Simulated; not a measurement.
**SiAsH₃ (triplet): one geometry, many settings at a displaced geometry (v2)**

What do other methods and options give for SiAsH₃ (triplet) at this geometry, and how long do they take?

Program: an electronic-structure code, Gaussian basis. Level of theory: the settings change from run to run. These are calculated values, not measurements.

27 further runs of the same task are left out: 12 that didn't finish, 15 set aside as unsound or not needed.

## (1) What is computed

The geometry is a PBE0/def2-TZVP stationary point (not a proven minimum) with its atoms shifted at random (size 0.100 Å). No spin-orbit coupling is included. The filled d shell of As may be among the frozen orbitals whatever the setting's name suggests; the logs give the count.

5 atoms, charge 0, spin multiplicity 3.

Atoms are counted from 1 here; the program's logs count them from 0.

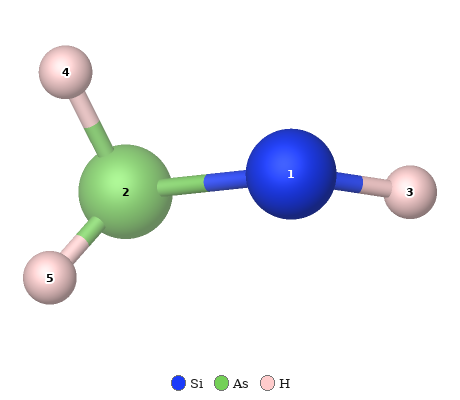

The geometry (silicon blue, arsenic green, hydrogen pink); atoms are numbered from 1 in the order of the file.

## (2) FCI/STO-3G

in.yaml

```yaml
crystal:
  periodic: [false, false, false]
  atoms:
    - {symbol: Si, position_ang: [0.118417, 0.135301, 1.685448]}
    - {symbol: As, position_ang: [-0.046457, -0.057668, -0.638503]}
    - {symbol: H, position_ang: [0.030163, -1.193225, 2.421039]}
    - {symbol: H, position_ang: [1.215897, 0.864405, -0.910547]}
    - {symbol: H, position_ang: [-1.092411, 0.845273, -1.013430]}
basis:
  gaussian: {orbitals: STO-3G}
magnetization: {spin_polarized: false, initial_magnetization: 2}
correlation: {method: fci, electrons: outside_noble_gas}
output: {forces: true}
```

Launch:

```bash
> dft run in.yaml --threads 1 --pin off --events-out ev --progress --plain --max-ram 2393MiB
```

Output:

```text
Functional definition: HF
  name "HF"
  cite "Fock, Z. Phys. 61, 126 (1930) doi:10.1007/BF01340294"
  parent pbe
  exchange = exact_x
  correlation = 0
429 factors; integrals over basis functions are off by at most 6.6e-8 eV
mean field evaluation 1: about -67933.4391 eV, gradient 6.3e0 eV
mean field evaluation 2: about -67933.4511 eV, gradient 6.3e0 eV
mean field evaluation 4: about -67934.1640 eV, gradient 9.8e-1 eV
mean field evaluation 8: about -67934.1846 eV, gradient 4.9e-3 eV
mean field -67934.18457180 eV, -2496.5352355695 hartree, gradient 5.5e-6 eV, S^2 2.000000; 0 other end points of the search recorded, 0 dependent functions left out
mean field evaluation 16: about -67934.2013 eV, gradient 2.3e-1 eV
19 core orbitals not correlated: weight in the atoms' cores, before any rotation towards them, 0.994 or more for the frozen orbitals, at most 0.004 for the correlated occupied ones
reference -67934.18457180 eV, -2496.5352355695 hartree; 7, 5 occupied and 4, 6 virtual orbitals, 429 factors
state -67936.34955728 eV, -2496.6147973185 hartree
the calculation of the forces begins
Total energy: -67936.34955728 eV, -2496.6147973185 hartree
Atom 0 at     0.118417     0.135301     1.685448 Å, force    -0.354730    -0.896229     0.358812 eV/Å
Atom 1 at    -0.046457    -0.057668    -0.638503 Å, force     2.688527    -0.794988     0.269759 eV/Å
Atom 2 at     0.030163    -1.193225     2.421039 Å, force     0.068344     1.060209    -0.661917 eV/Å
Atom 3 at     1.215897     0.864405    -0.910547 Å, force    -1.726275    -0.702480     0.058131 eV/Å
Atom 4 at    -1.092411     0.845273    -1.013430 Å, force    -0.675866     1.333489    -0.024785 eV/Å
Dipole moment:    -0.004364     0.333714     0.169080 e Å
```

It took 6.5 s on 1 thread of Intel Xeon at 2.50GHz, shared host.

From the report: 213,444 determinants, symmetry A.

## (3) CCSD/cc-pVDZ

in.yaml: that of step 2 with these lines changed.

```diff
@@ -9,5 +9,6 @@
 basis:
-  gaussian: {orbitals: STO-3G}
-magnetization: {spin_polarized: false, initial_magnetization: 2}
-correlation: {method: fci, electrons: outside_noble_gas}
+  gaussian: {orbitals: cc-pVDZ}
+magnetization: {spin_polarized: true, initial_magnetization: 2}
+hamiltonian: {xc: {name: B3LYP}}
+correlation: {method: ccsd, electrons: valence}
 output: {forces: true}
```

The command is unchanged.

Output, cut to the lines that bear on the results:

```text
Functional definition: B3LYP
  name "B3LYP"
  cite "Stephens, Devlin, Chabalowski & Frisch, J. Phys. Chem. 98, 11623 (1994) doi:10.1021/j100096a001"
  cite "Becke, Phys. Rev. A 38, 3098 (1988) doi:10.1103/PhysRevA.38.3098"
  cite "Lee, Yang & Parr, Phys. Rev. B 37, 785 (1988) doi:10.1103/PhysRevB.37.785"
  cite "Vosko, Wilk & Nusair, Can. J. Phys. 58, 1200 (1980) doi:10.1139/p80-159"
[...]
642 factors; integrals over basis functions are off by at most 1.1e-3 eV
[...]
mean field -68766.04247010 eV, -2527.1054494785 hartree, gradient 3.9e-6 eV, S^2 2.004425; 0 other end points of the search recorded, 0 dependent functions left out
14 core orbitals not correlated: weight in the atoms' cores, before any rotation towards them, 1.000 or more for the frozen orbitals, at most 0.000 for the correlated occupied ones
reference -68702.02071498 eV, -2524.7526933732 hartree; 12, 10 occupied and 34, 36 virtual orbitals, 642 factors
second order -5.82922379 eV of doubles, -0.36027375 eV of singles
cycle   1  -6.64644615 eV  change   -4.6e-1 eV  update   6.7e-2
[...]
cycle  13  -6.91767258 eV  change    8.1e-7 eV  update   1.3e-6
[...]
Total energy: -68708.93838756 eV, -2525.0069131517 hartree
Atom 0 at     0.118417     0.135301     1.685448 Å, force    -0.181736    -0.204331     0.592606 eV/Å
Atom 1 at    -0.046457    -0.057668    -0.638503 Å, force     2.491206    -1.172864    -0.093553 eV/Å
Atom 2 at     0.030163    -1.193225     2.421039 Å, force     0.019761     0.291631    -0.147655 eV/Å
Atom 3 at     1.215897     0.864405    -0.910547 Å, force    -1.062297    -0.448033    -0.022451 eV/Å
Atom 4 at    -1.092411     0.845273    -1.013430 Å, force    -1.266934     1.533596    -0.328947 eV/Å
Dipole moment:    -0.037354     0.117658    -0.110561 e Å
```

Run time: 31 s. Hardware: 1 thread of Intel Xeon at 2.50GHz, shared host.

From the report: ⟨S²⟩ of the determinant 2.004 (pure triplet: 2.00); correlation -6.9177 eV; T1 0.016; largest double amplitude 0.04. The orbitals are Kohn-Sham ones, so correlation energy and T1 don't compare with those on Hartree-Fock orbitals.

## (4) CCSDT(Q)/STO-3G

in.yaml: that of step 3 with these lines changed.

```diff
@@ -9,6 +9,6 @@
 basis:
-  gaussian: {orbitals: cc-pVDZ}
-magnetization: {spin_polarized: true, initial_magnetization: 2}
-hamiltonian: {xc: {name: B3LYP}}
-correlation: {method: ccsd, electrons: valence}
+  gaussian: {orbitals: STO-3G}
+magnetization: {spin_polarized: false, initial_magnetization: 2}
+hamiltonian: {xc: {name: PBE}}
+correlation: {method: ccsdt_q, electrons: outside_noble_gas}
 output: {forces: true}
```

Launched as before.

Output, cut to the lines that bear on the results:

```text
Functional definition: PBE
  name "PBE"
  cite "Perdew, Burke & Ernzerhof, Phys. Rev. Lett. 77, 3865 (1996) doi:10.1103/PhysRevLett.77.3865"
  parent pbe
[...]
429 factors; integrals over basis functions are off by at most 6.6e-8 eV
[...]
mean field -67969.26302982 eV, -2497.8243451245 hartree, gradient 9.2e-7 eV, S^2 2.000000; 0 other end points of the search recorded, 0 dependent functions left out
19 core orbitals not correlated: weight in the atoms' cores, before any rotation towards them, 0.985 or more for the frozen orbitals, at most 0.003 for the correlated occupied ones
reference -67933.38106178 eV, -2496.5057071208 hartree; 7, 5 occupied and 4, 6 virtual orbitals, 429 factors
second order -1.54022740 eV of doubles, -0.23322131 eV of singles
cycle   1  -2.21418372 eV  change   -4.4e-1 eV  update   6.6e-2
[...]
cycle  13  -2.52968539 eV  change   -1.1e-6 eV  update   1.1e-6
perturbative correction -0.00076241 eV, -0.0000280182 hartree
[...]
Total energy: -67935.91150958 eV, -2496.5986993625 hartree
Atom 0 at     0.118417     0.135301     1.685448 Å, force    -0.349389    -0.870194     0.520239 eV/Å
Atom 1 at    -0.046457    -0.057668    -0.638503 Å, force     2.767537    -1.131494     0.219289 eV/Å
Atom 2 at     0.030163    -1.193225     2.421039 Å, force     0.066000     1.054699    -0.665101 eV/Å
Atom 3 at     1.215897     0.864405    -0.910547 Å, force    -1.582307    -0.590264     0.019880 eV/Å
Atom 4 at    -1.092411     0.845273    -1.013430 Å, force    -0.901842     1.537254    -0.094307 eV/Å
Dipole moment:    -0.006559     0.325679     0.162501 e Å
```

Run time: 32 s. Hardware: 1 thread of Intel Xeon at 2.50GHz, shared host.

From the report: correlation -2.5304 eV; T1 0.033; largest double amplitude 0.06. The orbitals are Kohn-Sham ones, so correlation energy and T1 don't compare with those on Hartree-Fock orbitals.

## (5) BCCD on ROHF/6-31G*

in.yaml: that of step 4 with these lines changed.

```diff
@@ -9,6 +9,4 @@
 basis:
-  gaussian: {orbitals: STO-3G}
+  gaussian: {orbitals: "6-31G*"}
 magnetization: {spin_polarized: false, initial_magnetization: 2}
-hamiltonian: {xc: {name: PBE}}
-correlation: {method: ccsdt_q, electrons: outside_noble_gas}
-output: {forces: true}
+correlation: {method: bccd, electrons: outside_noble_gas}
```

Launched as before.

Output, cut to the lines that bear on the results:

```text
Functional definition: HF
  name "HF"
  cite "Fock, Z. Phys. 61, 126 (1930) doi:10.1007/BF01340294"
  parent pbe
[...]
592 factors; integrals over basis functions are off by at most 1.0e-3 eV
[...]
mean field -68694.80158079 eV, -2524.4873950853 hartree, gradient 6.5e-6 eV, S^2 2.000000; 0 other end points of the search recorded, 0 dependent functions left out
19 core orbitals not correlated: weight in the atoms' cores, before any rotation towards them, 1.000 or more for the frozen orbitals, at most 0.000 for the correlated occupied ones
reference -68694.80158079 eV, -2524.4873950853 hartree; 7, 5 occupied and 34, 36 virtual orbitals, 592 factors
second order -4.16399566 eV of doubles, -0.04368787 eV of singles
cycle   1  -4.89397243 eV  change   -6.9e-1 eV  update   7.7e-2
[...]
cycle  12  -5.18960060 eV  change   -4.4e-6 eV  update   8.1e-6
Total energy: -68699.99118139 eV, -2524.6781093896 hartree
```

It took 12 s on 1 thread of Intel Xeon at 2.50GHz, shared host.

From the report: correlation -5.1896 eV; largest double amplitude 0.04.

## (6) MRCISD+Q(10,6)/6-31G

in.yaml: that of step 5 with these lines changed.

```diff
@@ -9,4 +9,5 @@
 basis:
-  gaussian: {orbitals: "6-31G*"}
+  gaussian: {orbitals: 6-31G}
 magnetization: {spin_polarized: false, initial_magnetization: 2}
-correlation: {method: bccd, electrons: outside_noble_gas}
+correlation: {method: fic_mrcisd_q, electrons: outside_noble_gas, active_space: {window: {electrons: 10, orbitals: 6}}}
+accuracy: high
```

The command is unchanged.

Output, cut to the lines that bear on the results:

```text
Functional definition: HF
  name "HF"
  cite "Fock, Z. Phys. 61, 126 (1930) doi:10.1007/BF01340294"
  parent pbe
[...]
914 factors; integrals over basis functions are off by at most 5.7e-9 eV
[...]
mean field -68692.29300765 eV, -2524.3952067226 hartree, gradient 7.6e-8 eV, S^2 2.000000; 0 other end points of the search recorded, 0 dependent functions left out
reference -68692.29300765 eV, -2524.3952067226 hartree; 26, 24 occupied and 22, 24 virtual orbitals, 914 factors
state -68692.29452509 eV, -2524.3952624874 hartree
contracted CI cycle   1: correlation 0.00000000 eV, 0.0000000000 hartree, residual 1.20e1 eV
contracted CI cycle   2: correlation -2.88485709 eV, -0.1060165427 hartree, residual 2.48e0 eV
contracted CI cycle   3: correlation -3.03977163 eV, -0.1117095469 hartree, residual 6.67e-1 eV
contracted CI cycle   4: correlation -3.05114374 eV, -0.1121274644 hartree, residual 1.70e-1 eV
contracted CI cycle   5: correlation -3.05186209 eV, -0.1121538632 hartree, residual 4.77e-2 eV
contracted CI cycle   6: correlation -3.05191921 eV, -0.1121559625 hartree, residual 1.58e-2 eV
contracted CI cycle   7: correlation -3.05192529 eV, -0.1121561857 hartree, residual 5.41e-3 eV
contracted CI cycle   8: correlation -3.05192593 eV, -0.1121562094 hartree, residual 1.79e-3 eV
contracted CI cycle   9: correlation -3.05192601 eV, -0.1121562121 hartree, residual 5.34e-4 eV
contracted CI cycle  10: correlation -3.05192601 eV, -0.1121562124 hartree, residual 1.47e-4 eV
contracted CI cycle  11: correlation -3.05192601 eV, -0.1121562124 hartree, residual 4.25e-5 eV
contracted CI cycle  12: correlation -3.05192601 eV, -0.1121562124 hartree, residual 1.26e-5 eV
contracted CI cycle  13: correlation -3.05192601 eV, -0.1121562124 hartree, residual 4.07e-6 eV
state -68692.29452509 eV, -2524.3952624874 hartree; corrected -68695.61091776 eV, -2524.5171376702 hartree
WARN: 4 active orbitals are nearly empty or full. The corrections depend on them more than the energy does, and are more stable in an active space without them
Total energy: -68695.61091776 eV, -2524.5171376702 hartree
```

It took 14 s on 1 thread of Intel Xeon at 2.50GHz, shared host.

From the report: 36 determinants; active occupations 2.00, 2.00, 2.00, 2.00, 1.00, 1.00. The report marks this result as in doubt.

## (7) The runs in one table

 † marks a result that the program doubts.

| level | correlated | functions | energy (eV) | time |
| --- | --- | --- | --- | --- |
| FCI/STO-3G | outside noble gas | 30 | -67936.3496 | 6.5 s |
| CCSD/cc-pVDZ (on B3LYP orbitals) | valence | 60 | -68708.9384 | 31 s |
| CCSDT(Q)/STO-3G (on PBE orbitals) | outside noble gas | 30 | -67935.9115 | 32 s |
| BCCD on ROHF/6-31G* | outside noble gas | 60 | -68699.9912 | 12 s |
| MRCISD+Q(10,6)/6-31G † | outside noble gas | 48 | -68695.6109 | 14 s |

## (8) Results

| quantity | value |
| --- | --- |
| runs | 5 |
| quickest | FCI/STO-3G, 6.5 s |
| slowest | CCSDT(Q)/STO-3G (on PBE orbitals), 32 s |

Total energies in different bases, with other cores or another treatment of relativity can't be set against each other. CCSDT(Q)/STO-3G (on PBE orbitals) took 5 times as long as FCI/STO-3G; the jobs differ in more than the method.
